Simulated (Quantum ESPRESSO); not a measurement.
# H (I4/mmm): converging a phonon run, part 2 of 8

Wanted: convergence of the phonon frequencies of H (I4/mmm).

Quantum ESPRESSO 7.5; DFT LDA, scalar-relativistic, plane waves, PseudoDojo norm-conserving pseudopotentials.

So far. Step 2 (A first look): A gap of 8.3 eV opens on this mesh, so the crystal is taken as an insulator; the start stands at 0.83 GPa. Step 4 (Ground state): The cell stands at -0.03 GPa, close enough for phonons. The relaxed cell has a = 2.812, c = 3.857 Å (conventional setting).

## (5) Zone-centre response

At q = 0 one unit cell holds all displacements; symmetry groups them into irreducible representations that are solved one by one. The response to a field gives ε∞ and the Born charges, which polar modes need.

Input file ph.in:

```
phonons
&INPUTPH
  prefix = 'x'
  outdir = './tmp'
  fildyn = 'g.dyn'
  tr2_ph = 1.0d-18
  epsil  = .true.
/
0.000000000000 0.000000000000 0.000000000000
```

Command:

```bash
$ OMP_NUM_THREADS=1 mpirun -n 4 ph.x -nk 4 -in ph.in > ph.out
```

The log of the run:

```text
[banners, grids, parts of the stress and lines that vanish by symmetry left out]
[banner, memory and clock lines left out]
Program PHONON v.7.5

     ./tmp/x.save/

     IMPORTANT: XC functional enforced from input :
     Exchange-correlation= PW
                           (   1   4   0   0   0   0   0)
     Any further DFT definition will be discarded
     Please, verify this is what you really want

     G-vector sticks info

     Reading collected, re-writing distributed wavefunctions in ./tmp/

     Number and degeneracy of irreps per q-point
       N         xq(1)         xq(2)         xq(3)   N irreps
       1   0.000000000   0.000000000   0.000000000       4
        1   2   1   2

     Calculation of q =    0.0000000   0.0000000   0.0000000

     phonons

     bravais-lattice index     =            0
     lattice parameter (alat)  =       5.2345  a.u.
     unit-cell volume          =     102.8998 (a.u.)^3
     number of atoms/cell      =            2
     number of atomic types    =            1
     kinetic-energy cut-off    =      74.0000  Ry
     charge density cut-off    =     296.0000  Ry
     convergence threshold     =      1.0E-18
     beta                      =       0.7000
     number of iterations used =            4
     Exchange-correlation= PW
                           (   1   4   0   0   0   0   0)

     celldm(1)=    5.23451  celldm(2)=    0.00000  celldm(3)=    0.00000
     celldm(4)=    0.00000  celldm(5)=    0.00000  celldm(6)=    0.00000

     crystal axes: (cart. coord. in units of alat)
               a(1) = ( -0.5075  0.5075  0.6963 )
               a(2) = (  0.5075 -0.5075  0.6963 )
               a(3) = (  0.5075  0.5075 -0.6963 )

     reciprocal axes: (cart. coord. in units 2 pi/alat)
               b(1) = ( -0.0000  0.9851  0.7181 )
               b(2) = (  0.9851 -0.0000  0.7181 )
               b(3) = (  0.9851  0.9851  0.0000 )

     Atoms inside the unit cell:

     Cartesian axes

     site n.  atom      mass           positions (alat units)
        1  H       1.0080   tau(    1) = (    0.00000    0.00000    1.25355  )
        2  H       1.0080   tau(    2) = (   -0.00000   -0.00000    0.13900  )

     Computing dynamical matrix for
                    q = (   0.0000000   0.0000000   0.0000000 )

     17 Sym.Ops. (with q -> -q+G )

     G cutoff =  205.4392  (   8871 G-vectors)     FFT grid: ( 30, 30, 30)
     number of k points=   163

     PseudoPot. # 1 for H  read from file:
     ./pseudo/H.upf
     Pseudo is Norm-conserving, Zval =  1.0
     Using radial grid of 1180 points,  3 beta functions with:
                l(1) =   0
                l(2) =   0
                l(3) =   1

     Mode symmetry, D_4h(4/mmm) point group:

     Electric field:
     Dielectric constant
     Born effective charges as d Force / d E

     Atomic displacements:
     There are    4 irreducible representations

     Representation     1      1 modes -  To be done

     Representation     2      2 modes -  To be done

     Representation     3      1 modes -  To be done

     Representation     4      2 modes -  To be done

     Alpha used in Ewald sum =   2.8000

     Electric Fields Calculation

      iter #   1   av.it.:   4.9
      thresh= 1.000E-02 alpha_mix =  0.700 |ddv_scf|^2 =  3.296E-08

      iter #   2   av.it.:   7.8
      thresh= 1.816E-05 alpha_mix =  0.700 |ddv_scf|^2 =  4.400E-10

      iter #   3   av.it.:   7.5
      thresh= 2.098E-06 alpha_mix =  0.700 |ddv_scf|^2 =  3.668E-11

      iter #   4   av.it.:   7.4
      thresh= 6.056E-07 alpha_mix =  0.700 |ddv_scf|^2 =  1.760E-13

      iter #   5   av.it.:   7.8
      thresh= 4.195E-08 alpha_mix =  0.700 |ddv_scf|^2 =  9.661E-18

      iter #   6   av.it.:   7.1
      thresh= 3.108E-10 alpha_mix =  0.700 |ddv_scf|^2 =  8.817E-19

     End of electric fields calculation

          Dielectric constant in cartesian axis

          (       1.877751004       0.000000000       0.000000000 )
          (       0.000000000       1.877751004       0.000000000 )
          (       0.000000000       0.000000000       2.288678168 )

          Effective charges (d Force / dE) in cartesian axis without acoustic sum rule applied (asr)

           atom    1  H     Mean Z*:        0.00002
      Ex  (        0.00002        0.00000        0.00000 )
      Ey  (       -0.00000        0.00002       -0.00000 )
      Ez  (        0.00000       -0.00000        0.00001 )
           atom    2  H     Mean Z*:        0.00002
      Ex  (        0.00002       -0.00000       -0.00000 )
      Ey  (       -0.00000        0.00002       -0.00000 )
      Ez  (        0.00000        0.00000        0.00001 )

          Effective charges Sum: Mean:        0.00003
              0.00003       -0.00000        0.00000
             -0.00000        0.00003       -0.00000
              0.00000       -0.00000        0.00003

          Effective charges (d Force / dE) in cartesian axis with asr applied:
           atom    1  H     Mean Z*:        0.00000
      E*x (        0.00000        0.00000        0.00000 )
      E*y (        0.00000       -0.00000        0.00000 )
      E*z (        0.00000       -0.00000        0.00000 )
           atom    2  H     Mean Z*:       -0.00000
      E*x (       -0.00000       -0.00000       -0.00000 )
      E*y (       -0.00000        0.00000       -0.00000 )
      E*z (       -0.00000        0.00000       -0.00000 )

     Representation #   1 mode #   1

     Self-consistent Calculation

      iter #   1   av.it.:   4.9
      thresh= 1.000E-02 alpha_mix =  0.700 |ddv_scf|^2 =  3.441E-07

      iter #   2   av.it.:   7.2
      thresh= 5.866E-05 alpha_mix =  0.700 |ddv_scf|^2 =  3.445E-09

      iter #   3   av.it.:   7.3
      thresh= 5.870E-06 alpha_mix =  0.700 |ddv_scf|^2 =  7.956E-11

      iter #   4   av.it.:   6.3
      thresh= 8.919E-07 alpha_mix =  0.700 |ddv_scf|^2 =  4.512E-14

      iter #   5   av.it.:   7.2
      thresh= 2.124E-08 alpha_mix =  0.700 |ddv_scf|^2 =  5.356E-16

      iter #   6   av.it.:   7.0
      thresh= 2.314E-09 alpha_mix =  0.700 |ddv_scf|^2 =  1.196E-19

     End of self-consistent calculation

     Convergence has been achieved

     Representation #   2 modes #   2   3

     Self-consistent Calculation

      iter #   1   av.it.:   3.3
      thresh= 1.000E-02 alpha_mix =  0.700 |ddv_scf|^2 =  5.580E-10

      iter #   2   av.it.:   6.9
      thresh= 2.362E-06 alpha_mix =  0.700 |ddv_scf|^2 =  5.493E-11

[...]
End of self-consistent calculation

     Convergence has been achieved

     Representation #   3 mode #   4

     Self-consistent Calculation

[...]
iter #   6   av.it.:   6.6
      thresh= 3.874E-10 alpha_mix =  0.700 |ddv_scf|^2 =  1.177E-20

     End of self-consistent calculation

     Convergence has been achieved

     Representation #   4 modes #   5   6

     Self-consistent Calculation

      iter #   1   av.it.:   4.0
      thresh= 1.000E-02 alpha_mix =  0.700 |ddv_scf|^2 =  1.979E-08

      iter #   2   av.it.:   7.1
      thresh= 1.407E-05 alpha_mix =  0.700 |ddv_scf|^2 =  9.505E-10

      iter #   3   av.it.:   7.4
      thresh= 3.083E-06 alpha_mix =  0.700 |ddv_scf|^2 =  8.126E-13

      iter #   4   av.it.:   6.5
      thresh= 9.014E-08 alpha_mix =  0.700 |ddv_scf|^2 =  6.316E-16

      iter #   5   av.it.:   6.5
      thresh= 2.513E-09 alpha_mix =  0.700 |ddv_scf|^2 =  2.749E-17

      iter #   6   av.it.:   6.5
      thresh= 5.243E-10 alpha_mix =  0.700 |ddv_scf|^2 =  2.194E-21

     End of self-consistent calculation

     Convergence has been achieved

     Number of q in the star =    1
     List of q in the star:
          1   0.000000000   0.000000000   0.000000000

          Dielectric constant in cartesian axis

          (       1.877751004       0.000000000       0.000000000 )
          (       0.000000000       1.877751004       0.000000000 )
          (       0.000000000       0.000000000       2.288678168 )

          Effective charges (d Force / dE) in cartesian axis without acoustic sum rule applied (asr)

           atom    1  H     Mean Z*:        0.00002
      Ex  (        0.00002        0.00000        0.00000 )
      Ey  (       -0.00000        0.00002       -0.00000 )
      Ez  (        0.00000       -0.00000        0.00001 )
           atom    2  H     Mean Z*:        0.00002
      Ex  (        0.00002       -0.00000       -0.00000 )
      Ey  (       -0.00000        0.00002       -0.00000 )
      Ez  (        0.00000        0.00000        0.00001 )

          Effective charges Sum: Mean:        0.00003
              0.00003       -0.00000        0.00000
             -0.00000        0.00003       -0.00000
              0.00000       -0.00000        0.00003

          Effective charges (d Force / dE) in cartesian axis with asr applied:
           atom    1  H     Mean Z*:        0.00000
      E*x (        0.00000        0.00000        0.00000 )
      E*y (        0.00000       -0.00000        0.00000 )
      E*z (        0.00000       -0.00000        0.00000 )
           atom    2  H     Mean Z*:       -0.00000
      E*x (       -0.00000       -0.00000       -0.00000 )
      E*y (       -0.00000        0.00000       -0.00000 )
      E*z (       -0.00000        0.00000       -0.00000 )

     Diagonalizing the dynamical matrix

     q = (    0.000000000   0.000000000   0.000000000 )

 **************************************************************************
     freq (    1) =      -0.022659 [THz] =      -0.755837 [cm-1]
     freq (    2) =      -0.022659 [THz] =      -0.755837 [cm-1]
     freq (    3) =       0.019240 [THz] =       0.641786 [cm-1]
     freq (    4) =       6.448842 [THz] =     215.110229 [cm-1]
     freq (    5) =       6.448842 [THz] =     215.110229 [cm-1]
     freq (    6) =     122.070774 [THz] =    4071.842743 [cm-1]
 **************************************************************************

     Mode symmetry, D_4h(4/mmm) point group:

     freq (   1-   2) =         -0.8  [cm-1]   --> E_u  X_5' M_5'  I
     freq (   3-   3) =          0.6  [cm-1]   --> A_2u X_4' M_4'  I
     freq (   4-   5) =        215.1  [cm-1]   --> E_g  X_5  M_5   R
     freq (   6-   6) =       4071.8  [cm-1]   --> A_1g X_1  M_1   R
```

It took 23 s on 4 MPI ranks of Arm Neoverse N1, shared host; 90 s of CPU time.

Read from the output:

```yaml
miss_of_the_charge_sum_rule: 4.00e-5 e
largest_acoustic_frequency_at_the_zone_centre_before_the_sum_rule: -0.76 cm⁻¹
highest_optical_zone_centre_mode_no_lo_to_term: 4072 cm⁻¹
lowest_optical_zone_centre_mode: 215.1 cm⁻¹
mean_high_frequency_dielectric_constant: 2.015
```

The Born charge (rows field, columns displacement), before the sum rule vanishes on all sites.

High-frequency dielectric tensor:

```
1.88 0.00 0.00
0.00 1.88 0.00
0.00 0.00 2.29
```

The acoustic modes at Γ come out as far as 0.8 cm⁻¹ from zero, where they should vanish, a small numerical error; the Born charges miss their sum rule by 4.0e-5 e, which is good.

## (6) Zone-centre analysis

A rigid shift of the crystal must cost nothing, but grids and finite bases break this; the acoustic sum rule is imposed before the matrix is diagonalised again.

Input file dynmat.in:

```
&INPUT
  fildyn = 'g.dyn'
  asr    = 'crystal'
  fileig = 'dynmat.eig'
  lperm  = .true.
/
```

Command:

```bash
$ dynmat.x -in dynmat.in > dynmat.out
```

The log of the run:

```text
[banner, memory and clock lines left out]
Program DYNMAT v.7.5

     Reading Dynamical Matrix from file g.dyn
     ...Force constants read
     ...epsilon and Z* read
     Acoustic Sum Rule: || Z*(ASR) - Z*(orig)|| =    3.883118E-05
     Acoustic Sum Rule: ||dyn(ASR) - dyn(orig)||=    6.403124E-08
     A direction for q was not specified:TO-LO splitting will be absent

     Polarizability (A^3 units)
     multiply by 0.747249 for Clausius-Mossotti correction
         1.065074    0.000000    0.000000
         0.000000    1.065074    0.000000
         0.000000    0.000000    1.563697

     IR activities are in (D/A)^2/amu units

# mode   [cm-1]    [THz]      IR
    1     -0.00   -0.0000    0.0000
    2      0.00    0.0000    0.0000
    3      0.00    0.0000    0.0000
    4    215.11    6.4488    0.0000
    5    215.11    6.4488    0.0000
    6   4071.84  122.0708    0.0000

Electronic dielectric permittivity tensor (relative, adimensional)
         1.877751    0.000000    0.000000
         0.000000    1.877751    0.000000
         0.000000    0.000000    2.288678

 ... with zone-center polar mode contributions
         1.877751   -0.000000   -0.000000
        -0.000000    1.877751    0.000000
        -0.000000    0.000000    2.288678
```

The job ended after 0.49 s (1 thread).

Unit eigenvectors of the mass-weighted matrix after the sum rule; no LO-TO term. Modes at Γ:

| mode | frequency (cm⁻¹) | symmetry |
| --- | --- | --- |
| 1 | 0.0 | acoustic |
| 2 | 0.0 | acoustic |
| 3 | 0.0 | acoustic |
| 4 | 215.1 | Eg |
| 5 | 215.1 | Eg |
| 6 | 4071.8 | A1g |

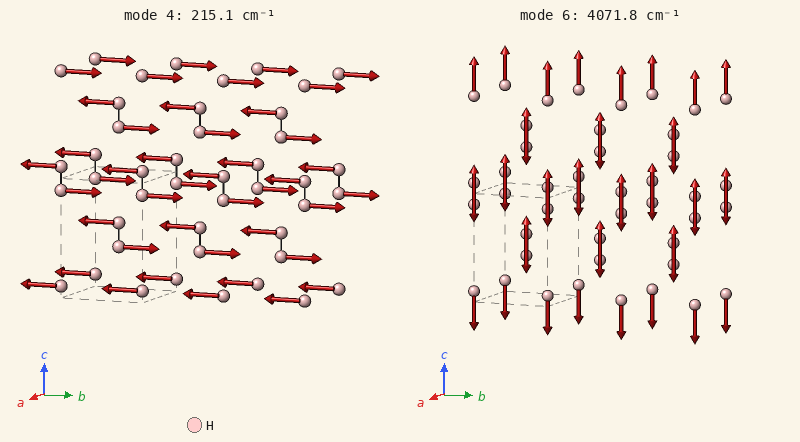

Displacement patterns of modes 4 and 6 at Γ; arrows are exaggerated. Bonds to atoms that aren't drawn are left out. 1×3×2 conventional cells are drawn. Some periodic images of atoms are drawn too.

The rule moves no optical mode by more than 0.1 cm⁻¹.

## (7) Self-consistent run for the response, cutoff 26 Ry

Energy, stress and frequencies converge at unlike rates, so the cutoff is scanned on the frequencies themselves.

Input file scf.in:

```
&CONTROL
  calculation = 'scf'
  prefix      = 'x'
  outdir      = './tmp'
  pseudo_dir  = './pseudo'
  tprnfor     = .true.
  tstress     = .true.
/
&SYSTEM
  ibrav       = 0
  nat         = 2
  ntyp        = 1
  ecutwfc     = 26.0
  occupations = 'fixed'
  nbnd        = 3
/
&ELECTRONS
  conv_thr         = 1.0d-12
  mixing_beta      = 0.7
  electron_maxstep = 100
/
ATOMIC_SPECIES
 H       1.0080  H.upf
CELL_PARAMETERS angstrom
    -1.405886566    1.405886566    1.928668408
     1.405886566   -1.405886566    1.928668408
     1.405886566    1.405886566   -1.928668408
ATOMIC_POSITIONS crystal
 H      0.900180838   0.900180838   0.000000000
 H      0.099819162   0.099819162   0.000000000
K_POINTS automatic
 12 12 12 0 0 0
```

Command:

```bash
$ OMP_NUM_THREADS=1 mpirun -n 4 pw.x -nk 4 -in scf.in > scf.out
```

The log of the run:

```text
[banners, grids, parts of the stress and lines that vanish by symmetry left out]
[banner, memory and clock lines left out]
Program PWSCF v.7.5

[...]
kinetic-energy cutoff     =      26.0000  Ry
     charge density cutoff     =     104.0000  Ry
     scf convergence threshold =      1.0E-12
[...]
Exchange-correlation= SLA  PW   NOGX NOGC
                           (   1   4   0   0   0   0   0)
[...]
16 Sym. Ops., with inversion, found
[...]
number of k points=   163
[...]
End of self-consistent calculation
[...]
highest occupied, lowest unoccupied level (ev):    -6.0169    1.0724
!    total energy              =      -2.26116156 Ry
[...]
convergence has been achieved in   7 iterations
[...]
atom    1 type  1   force =    -0.00000000   -0.00000000   -0.01704546
     atom    2 type  1   force =     0.00000000    0.00000000    0.01704546
     Total force =     0.024106     Total SCF correction =     0.000000
[...]
total   stress  (Ry/bohr**3)                   (kbar)     P=      -46.79
[...]
XML data file, charge density, pseudopotentials, collected wavefunctions
```

Run time: 1.4 s. Hardware: 4 MPI ranks; 5.4 s of CPU time.

## (8) Linear response at Γ, cutoff 26 Ry

It starts from a fresh copy of the ground state of step 7.

ph.in: that of step 5 with these lines changed.

```diff
@@ -4,3 +4,3 @@
   outdir = './tmp'
-  fildyn = 'g.dyn'
+  fildyn = 's.dyn'
   tr2_ph = 1.0d-18
```

Command:

```bash
$ OMP_NUM_THREADS=1 mpirun -n 4 ph.x -nk 4 -in ph.in > ph.out
```

The log of the run:

```text
[banners, grids, parts of the stress and lines that vanish by symmetry left out]
[banner, memory and clock lines left out]
Program PHONON v.7.5

[...]
Exchange-correlation= PW
                           (   1   4   0   0   0   0   0)
[...]
kinetic-energy cut-off    =      26.0000  Ry
     charge density cut-off    =     104.0000  Ry
     convergence threshold     =      1.0E-18
[...]
Exchange-correlation= PW
                           (   1   4   0   0   0   0   0)
[...]
q = (   0.0000000   0.0000000   0.0000000 )
     17 Sym.Ops. (with q -> -q+G )
     G cutoff =   72.1813  (   1883 G-vectors)     FFT grid: ( 18, 18, 18)
     number of k points=   163
[...]
Mode symmetry, D_4h(4/mmm) point group:
[...]
Dielectric constant
[...]
End of electric fields calculation
          Dielectric constant in cartesian axis
          (       1.898607557      -0.000000000      -0.000000000 )
[...]
atom    2  H     Mean Z*:        0.00211
      Ex  (        0.00203        0.00000        0.00000 )
      Ey  (        0.00000        0.00203        0.00000 )
      Ez  (        0.00000        0.00000        0.00229 )
          Effective charges Sum: Mean:        0.00423
[...]
Effective charges (d Force / dE) in cartesian axis with asr applied:
           atom    1  H     Mean Z*:       -0.00000
[...]
atom    2  H     Mean Z*:        0.00000
[...]
q = (    0.000000000   0.000000000   0.000000000 )
[...]
freq (    1) =     -15.555750 [THz] =    -518.883957 [cm-1]
     freq (    2) =     -15.555750 [THz] =    -518.883957 [cm-1]
     freq (    3) =       0.021092 [THz] =       0.703543 [cm-1]
     freq (    4) =       0.021092 [THz] =       0.703543 [cm-1]
     freq (    5) =       0.028387 [THz] =       0.946898 [cm-1]
     freq (    6) =     120.471895 [THz] =    4018.509878 [cm-1]
[...]
Mode symmetry, D_4h(4/mmm) point group:
     freq (   1-   2) =       -518.9  [cm-1]   --> E_g  X_5  M_5   R
     freq (   3-   4) =          0.7  [cm-1]   --> E_u  X_5' M_5'  I
     freq (   5-   5) =          0.9  [cm-1]   --> A_2u X_4' M_4'  I
     freq (   6-   6) =       4018.5  [cm-1]   --> A_1g X_1  M_1   R
```

Wall time 6.4 s (4 MPI ranks).

## (9) Ground state, cutoff 37 Ry

scf.in: that of step 7 with these lines changed.

```diff
@@ -12,3 +12,3 @@
   ntyp        = 1
-  ecutwfc     = 26.0
+  ecutwfc     = 37.0
   occupations = 'fixed'
```

Command:

```bash
$ OMP_NUM_THREADS=1 mpirun -n 4 pw.x -nk 4 -in scf.in > scf.out
```

The log of the run:

```text
[banners, grids, parts of the stress and lines that vanish by symmetry left out]
[banner, memory and clock lines left out]
Program PWSCF v.7.5

[...]
kinetic-energy cutoff     =      37.0000  Ry
     charge density cutoff     =     148.0000  Ry
     scf convergence threshold =      1.0E-12
[...]
Exchange-correlation= SLA  PW   NOGX NOGC
                           (   1   4   0   0   0   0   0)
[...]
16 Sym. Ops., with inversion, found
[...]
number of k points=   163
[...]
End of self-consistent calculation
[...]
highest occupied, lowest unoccupied level (ev):    -6.0855    1.0710
!    total energy              =      -2.27707167 Ry
[...]
convergence has been achieved in   7 iterations
[...]
atom    1 type  1   force =     0.00000000    0.00000000   -0.00739164
     atom    2 type  1   force =    -0.00000000   -0.00000000    0.00739164
     Total force =     0.010453     Total SCF correction =     0.000000
[...]
total   stress  (Ry/bohr**3)                   (kbar)     P=      -21.58
[...]
XML data file, charge density, pseudopotentials, collected wavefunctions
```

Run time: 2.1 s. Hardware: 4 MPI ranks; 7.9 s of CPU time.

## (10) Zone-centre response, cutoff 37 Ry

It starts from a fresh copy of the ground state of step 9.

ph.in is that of step 8.

Command:

```bash
$ OMP_NUM_THREADS=1 mpirun -n 4 ph.x -nk 4 -in ph.in > ph.out
```

The log of the run:

```text
[banners, grids, parts of the stress and lines that vanish by symmetry left out]
[banner, memory and clock lines left out]
Program PHONON v.7.5

[...]
Exchange-correlation= PW
                           (   1   4   0   0   0   0   0)
[...]
kinetic-energy cut-off    =      37.0000  Ry
     charge density cut-off    =     148.0000  Ry
     convergence threshold     =      1.0E-18
[...]
Exchange-correlation= PW
                           (   1   4   0   0   0   0   0)
[...]
q = (   0.0000000   0.0000000   0.0000000 )
     17 Sym.Ops. (with q -> -q+G )
     G cutoff =  102.7196  (   3111 G-vectors)     FFT grid: ( 24, 24, 24)
     number of k points=   163
[...]
Mode symmetry, D_4h(4/mmm) point group:
[...]
Dielectric constant
[...]
End of electric fields calculation
          Dielectric constant in cartesian axis
          (       1.883315597      -0.000000000      -0.000000000 )
[...]
atom    2  H     Mean Z*:        0.00094
      Ex  (        0.00082       -0.00000        0.00000 )
      Ey  (        0.00000        0.00082        0.00000 )
      Ez  (       -0.00000        0.00000        0.00119 )
          Effective charges Sum: Mean:        0.00189
[...]
Effective charges (d Force / dE) in cartesian axis with asr applied:
           atom    1  H     Mean Z*:        0.00000
[...]
atom    2  H     Mean Z*:       -0.00000
[...]
q = (    0.000000000   0.000000000   0.000000000 )
[...]
freq (    1) =      -8.800154 [THz] =    -293.541529 [cm-1]
     freq (    2) =      -8.800154 [THz] =    -293.541529 [cm-1]
     freq (    3) =       0.040807 [THz] =       1.361173 [cm-1]
     freq (    4) =       0.040807 [THz] =       1.361173 [cm-1]
     freq (    5) =       0.043806 [THz] =       1.461197 [cm-1]
     freq (    6) =     123.561298 [THz] =    4121.561266 [cm-1]
[...]
Mode symmetry, D_4h(4/mmm) point group:
     freq (   1-   2) =       -293.5  [cm-1]   --> E_g  X_5  M_5   R
     freq (   3-   4) =          1.4  [cm-1]   --> E_u  X_5' M_5'  I
     freq (   5-   5) =          1.5  [cm-1]   --> A_2u X_4' M_4'  I
     freq (   6-   6) =       4121.6  [cm-1]   --> A_1g X_1  M_1   R
```

The job ended after 11 s (4 MPI ranks).

(Continued in part 3 of 8.)

[Host names and launcher messages were left out of these logs when they were recorded.]

[Logs are printed without paths, hosts, clocks, repeated set-up lines and the standing remarks that a program may print on its own settings, such as how far it seeks lower states.]

[Hosts, paths, dates, database ids (printed as entryN), source tags and the programs' standing remarks are cut or masked in the printed files.]
